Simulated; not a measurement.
## Single-point calculation, with input and output: Li₃Nb₂O₆ (charge +1)

- system: Li₃Nb₂O₆ (defect cell, 11 atoms in the cell, total charge +1)
- method: DFT PBE, scalar-relativistic, plane waves, PAW, PAW set soft_1, no spin polarisation

The structure derives from an entry of the Crystallography Open Database. Figures and captions count atoms from 1; the log counts them from 0 in places.

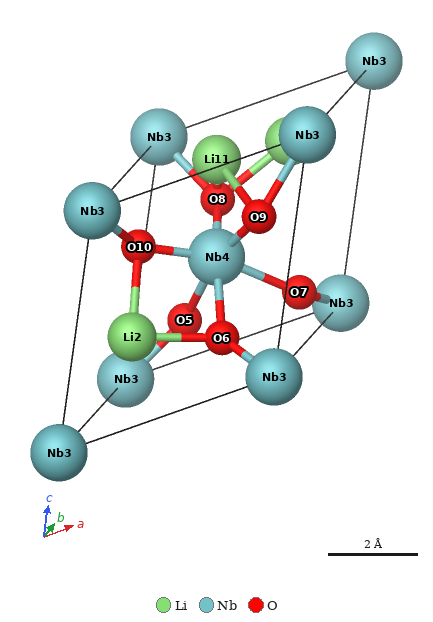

**Figure 1.** The structure as given in the input (ball-and-stick view of the reduced cell, seen slightly off an axis; atoms are numbered from 1 in the order of the input).

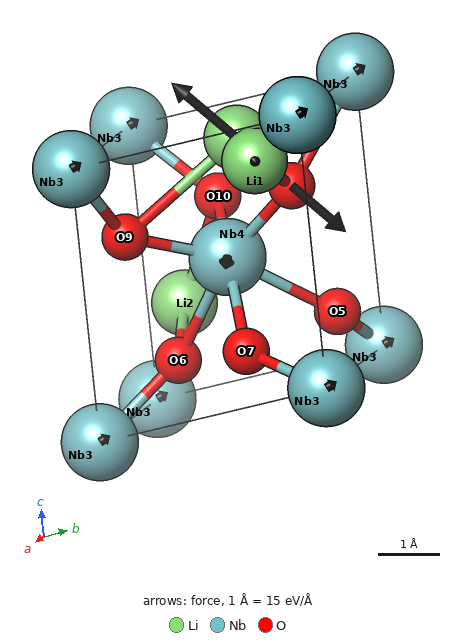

**Figure 2.** Forces on the atoms as black arrows (ball-and-stick view of the reduced cell, seen slightly off an axis; atoms are numbered from 1 in the order of the input); the smallest are left out. The largest act on Li11 (21.32 eV/Å); O8 (17.80 eV/Å). The geometry is not a stationary point of this energy.

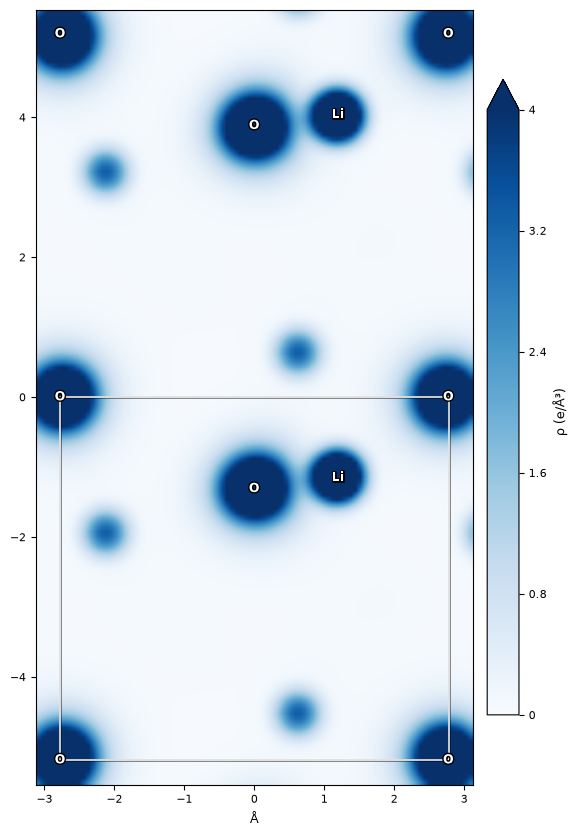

**Figure 3.** Valence pseudo-density on the (011) plane of the calculation cell. The section cuts through O and Li sites. Li–O (1.20 Å): ρ at the midpoint is about 2.3 e/Å³. Away from the nuclei the density in this plane falls to 0.02 e/Å³ at its lowest. The fields are those of the smooth PAW valence density.

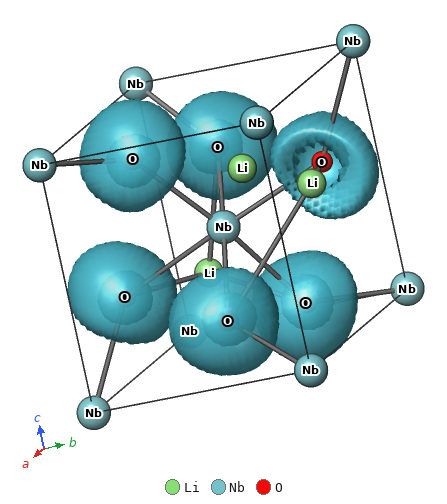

**Figure 4.** Isosurface of the electron localisation function at 0.75 (cyan), seen slightly off an axis. Only the valence region is drawn (cores and ρ < 0.01 e/Å³ removed). Sticks mark near contacts. The outline is the calculation cell. Values along the shortest contacts: Li–O (1.20 Å): the ELF is about 0.65 at the midpoint. Nb–O (1.88 Å): the ELF peaks at about 0.80 in the valence shell of O, 0.6 Å from its nucleus, and drops to about 0.30 between the two atoms.

The input that produced these results follows, with the program's output.

## The input
```yaml
crystal:
  lattice:
    - [2.5949299914, 1.4981835291, 4.6726974601]
    - [-2.5949299914, 1.4981835291, 4.6726974601]
    - [0.0, -2.9963670581, 4.6726974601]
  atoms:
    - { symbol: Li, position: [0.2816176662, 0.2816176662, 0.2816176662] }
    - { symbol: Li, position: [0.7816176662, 0.7816176662, 0.7816176662] }
    - { symbol: Nb, position: [0.000479171, 0.000479171, 0.000479171] }
    - { symbol: Nb, position: [0.500479171, 0.500479171, 0.500479171] }
    - { symbol: O, position: [0.1105327098, 0.3579855023, 0.7210549507] }
    - { symbol: O, position: [0.7210549507, 0.1105327098, 0.3579855023] }
    - { symbol: O, position: [0.3579855023, 0.7210549507, 0.1105327098] }
    - { symbol: O, position: [0.2210549507, 0.8579855023, 0.6105327098] }
    - { symbol: O, position: [0.8579855023, 0.6105327098, 0.2210549507] }
    - { symbol: O, position: [0.6105327098, 0.2210549507, 0.8579855023] }
    - { symbol: Li, position: [0.4292481607, -0.1046119801, 0.584865779] }
total_charge: 1
basis:
  ecutwfc: 420
kpoints:
  mp_grid: { grid: [6, 6, 6] }
hamiltonian:
  xc: pbe
  pseudopotentials: { kind: paw, paw: { folder: soft_1 } }
scf:
  occupations: { method: gaussian, width: 0.05 }
output:
  forces: true
  stress: true
  eigenvalues: true
  write_density: true
  write_potential: true
  elf: true
  volumetric_format: npy
```

Run as:
```bash
dft run input.yaml --threads 4 --pin off --max-ram 8192MiB --backend cpu --events-out ev --progress --plain --runs-dir out
```

## Log
```
Engine: dft, aarch64-unknown-linux-gnu
Pseudopotentials: kind: paw
Pseudopotential: Li, paw, valence charge 3, recommended cutoff 420 eV (normal), [file]
Pseudopotential: Nb, paw, valence charge 13, recommended cutoff 420 eV (normal), [file]
Pseudopotential: O, paw, valence charge 6, recommended cutoff 420 eV (normal), [file]
Functional definition: PBE
  parameter kappa = 0.804
  parameter beta = 0.06672455060314922
  exchange = pbe_x(kappa = kappa, mu = beta*pi^2/3)
  correlation = pbe_c(beta = beta)
Crystal: 11 atoms, lattice volume = 108.996 Å³
Basis set: ecut = 420 eV, 2139 PW (Γ), exchange–correlation on 80×80×80 points (8 copies of the dense FFT grid, shifted against one another)
Bands: 46, of which v1, the nominal top of the filled ones, is band 35 counted from 1 (34 counted from 0)
Symmetry: 1 space group operations
Space group: P1 (ITA 1), of the structure as read, at distance tolerance 4.8e-5 Å
k-points: 112 of 216 (time reversal used)
Non-local potential: Li, projectors of the file, l = 0: 3, l = 1: 2, l = 2: 1
Non-local potential: Nb, projectors of the file, l = 0: 3, l = 1: 2, l = 2: 2, l = 3: 1
Non-local potential: O, projectors of the file, l = 0: 2, l = 1: 2, l = 2: 1
PAW form: soft (Blöchl's): semilocal exchange-correlation on the pseudo side does not see the compensation charge
PAW one-centre angular grid: Li, 110 points (default); XC on 96 Gauss nodes
PAW one-centre angular grid: Nb, 590 points (default); XC on 64 Gauss nodes
PAW one-centre angular grid: O, 110 points (default); XC on 64 Gauss nodes
Initial density: superposition of atomic densities (chi_scale 0.1, normalization cell, long waves kept (reshape's long-wave potential 0.01 eV rms))
Initial wavefunctions: pseudopotential atomic-orbital guess
Functional: x = pbe(κ = 0.804, μ = 0.2195149727645171), c = pbe(β = 0.06672455060314922)
SCF iter   1: F=—  HF=-13144.219440 eV  |F-HF|=—  |Δ(HF+E_count)|=         —  Δρ=1.22e-1  dr2=1.55e1  ethr=3.10e-3  ⟨swp⟩=6.0  Hψ=21490  notcnv=0  defer=7
preconditioner: auto → Resta (q_TF=auto, 2.534 Å⁻¹)  ε∞=4.8  [insulator: Δε(μ)=3.885 eV  Ē_g=12.669 eV  σ=0.050 eV  W_gap=1.00  n_scr=26 (ndim 8)  ℏωp=24.6 eV  f_vac=0.000  D(μ)=0.00/eV (n_scr^D=0)  ε∞_Penn≈4.8]
SCF iter   2: F=—  HF=-13140.634111 eV  |F-HF|=—  |Δ(HF+E_count)|=    3.59e0  Δρ=5.24e-2  dr2=3.34e0  ethr=3.10e-3  ⟨swp⟩=2.0  Hψ=9415  notcnv=0  defer=554
SCF iter   3: F=—  HF=-13139.955399 eV  |F-HF|=—  |Δ(HF+E_count)|=   6.79e-1  Δρ=1.26e-2  dr2=1.62e-1  ethr=3.10e-3  ⟨swp⟩=2.0  Hψ=8742  notcnv=0  defer=554
SCF iter   4: F=—  HF=-13139.954004 eV  |F-HF|=—  |Δ(HF+E_count)|=   1.39e-3  Δρ=2.35e-3  dr2=6.75e-3  ethr=2.31e-4  ⟨swp⟩=2.1  Hψ=7561  notcnv=0  defer=554
SCF iter   5: F=—  HF=-13139.957666 eV  |F-HF|=—  |Δ(HF+E_count)|=   3.66e-3  Δρ=9.17e-4  dr2=9.99e-4  ethr=9.65e-6  ⟨swp⟩=2.0  Hψ=7324  notcnv=0  defer=554
SCF iter   6: F=—  HF=-13139.958190 eV  |F-HF|=—  |Δ(HF+E_count)|=   5.24e-4  Δρ=2.31e-4  dr2=7.97e-5  ethr=1.43e-6  ⟨swp⟩=2.0  Hψ=7280  notcnv=0  defer=554
SCF iter   7: F=—  HF=-13139.958243 eV  |F-HF|=—  |Δ(HF+E_count)|=   5.25e-5  Δρ=5.16e-5  dr2=3.30e-6  ethr=1.14e-7  ⟨swp⟩=2.0  Hψ=7103  notcnv=0  defer=554
SCF iter   8: F=—  HF=-13139.958245 eV  |F-HF|=—  |Δ(HF+E_count)|=   2.48e-6  Δρ=1.30e-5  dr2=2.37e-7  ethr=4.72e-9  ⟨swp⟩=2.0  Hψ=7176  notcnv=0  defer=554
SCF iter   9: F=-13139.958246 eV  HF=-13139.958246 eV  |F-HF|=3.30e-9  |Δ(HF+E_count)|=   2.61e-7  Δρ=4.43e-6  dr2=2.20e-8  ethr=1.43e-10  ⟨swp⟩=16.2  Hψ=36949  notcnv=0
SCF 1 converged in 9 iterations: F = -13139.958246 eV  dr2 = 2.20e-8
  greatest PAW one-centre occupation: 1.001 electrons in one spin orbital (limit 2), on the Li atom at site 10 (counted from 0), in its partial waves of l = 0
SCF converged after 9 iterations
Free energy (F): -13139.958246 eV
Harris-Foulkes:  -13139.958246 eV  (|F-HF|=3.30e-9)
Internal energy: -13139.958246 eV  (E = F + TS)
E sigma→0 (E₀):  -13139.958246 eV
Fermi energy:    9.115659 eV
--- Per-component energies (eV) ---
  E_band       = -585.946657
  E_kinetic    = 1806.512030
  E_local      = -4302.103324  (includes V_loc(G=0)·N_el)
  E_nonlocal   = 436.303819
  E_hartree    = 1498.097961
  E_xc         = -784.248572
  E_vxc        = -979.005609  (∫ρ·V_xc dr)
  E_paw        = -7209.605206  (= ΣΔE_a)
  E_vpaw       = -543.855300  (= ΣTr[D̂ρ^β])
  E_aug_tail   = 0.005518  (compensation charges beyond the density's cutoff)
  E_ewald      = -4584.920472
  E_smearing   = -0.000000  (= −TS)
  E_closure    = -0.000000  (closes the sum)
  E_deformation_potential = 18.560449  (in the stress; not in F)
  Σ components = -13139.958246   (vs F -13139.958246, Δ=0.00e0)
--- Forces (eV/Å), atoms counted from 1 ---
  atom   1  Li    -1.32374477     1.13467007    -0.34219764
  atom   2  Li     0.28776319    -0.07467059     0.55312399
  atom   3  Nb    -2.07803894    -2.16770985     0.78701831
  atom   4  Nb     2.37694142    -0.43448193    -3.01080089
  atom   5  O      0.59974790     0.04260650    -0.44217890
  atom   6  O     -0.21545134    -0.59337662    -0.23660619
  atom   7  O     -0.10552746     0.67747666    -0.44345294
  atom   8  O     -6.86285802    -6.43933497   -15.11434560
  atom   9  O     -0.51274297    -0.45206466     0.18798670
  atom  10  O     -0.26572176     0.32123229     0.02502693
  atom  11  Li     8.09965753     7.98565411    18.03649384
  max |Σ_I F_I| component: 6.76e-5 eV/Å
--- Stress (GPa, compression-positive) ---
       19.945074       7.104327       5.383907
        7.104234      17.523281       9.831185
        5.383834       9.831331      39.484874
  P = ⅓ Tr σ = 25.6511 GPa (256.511 kbar)
--- Band table (eV; the first three rows and the last of 112) ---
  k-point 0: bands = ["-46.7199", "-46.6774", "-36.2862", "-35.3038", "-34.8242", "-23.0898", "-23.0162", "-22.9303", "-22.8878", "-22.8095", "-22.7300", "-9.4397", "-8.9305", "-8.6608", "-8.3427", "-7.7731", "-7.6324", "2.6296", "3.0226", "3.3041", "3.5165", "3.5685", "4.1887", "5.0259", "5.1430", "5.4281", "5.9387", "6.0305", "6.3937", "6.5308", "6.7775", "6.8544", "6.9280", "7.3679", "7.4527", "10.8240", "11.0192", "11.3912", "12.2322", "12.5276", "12.6750", "14.3407", "14.8005", "14.9773", "16.6796", "17.2234"]
  k-point 1: bands = ["-46.7196", "-46.6777", "-36.2865", "-35.3039", "-34.8242", "-23.0832", "-23.0135", "-22.9264", "-22.8839", "-22.8189", "-22.7393", "-9.3633", "-8.8817", "-8.6056", "-8.3890", "-7.8467", "-7.7226", "2.7254", "3.1239", "3.2330", "3.6687", "3.7868", "4.2890", "4.7868", "4.9515", "5.2526", "5.8444", "5.9851", "6.3469", "6.5224", "6.7683", "6.8698", "7.0634", "7.2779", "7.3838", "10.8461", "11.1284", "11.3538", "12.2374", "12.5144", "12.7285", "14.4436", "14.9565", "15.0526", "16.6993", "17.1351"]
  k-point 2: bands = ["-46.7190", "-46.6782", "-36.2869", "-35.3040", "-34.8242", "-23.0665", "-23.0127", "-22.9165", "-22.8693", "-22.8413", "-22.7626", "-9.1771", "-8.7532", "-8.4948", "-8.4487", "-8.0582", "-7.9362", "2.9712", "3.2881", "3.4821", "3.8815", "4.1222", "4.2856", "4.4323", "4.6824", "4.9443", "5.5508", "5.7488", "6.2581", "6.4696", "6.7170", "6.9820", "7.0864", "7.1658", "7.3686", "10.9224", "11.3345", "11.6521", "11.9605", "12.4171", "12.6289", "14.6552", "15.3436", "15.6748", "16.6235", "16.9054"]
  k-point 111: bands = ["-46.7187", "-46.6786", "-36.2867", "-35.3037", "-34.8243", "-23.0502", "-23.0220", "-22.9016", "-22.8613", "-22.8519", "-22.7821", "-9.1171", "-8.7340", "-8.4197", "-8.3273", "-8.2036", "-8.1282", "3.2562", "3.6067", "3.8625", "4.1849", "4.3326", "4.3777", "4.5330", "4.7094", "4.7894", "4.9680", "5.2082", "5.3025", "6.3804", "6.5711", "6.9829", "7.0920", "7.1929", "7.2339", "11.5234", "11.9468", "12.0925", "12.1788", "12.2568", "12.3044", "15.1153", "15.7705", "15.9060", "15.9365", "16.1045"]
```

## Results in brief

| quantity | value |
| --- | --- |
| outcome | converged |
| electrons treated | 70 |
| free energy | −13139.9582 eV |
| Fermi energy | 9.116 eV |
| gap on the k-point mesh | 3.31 eV |
| pressure | 25.65 GPa |
| largest force (length of the vector) | 21.323 eV/Å |
| hardware | 4 threads of Arm Neoverse N1, 98 GiB of memory available, shared host |
| wall time | 39 s (CPU time 2.6 min) |
| peak memory | 0.7 GiB |
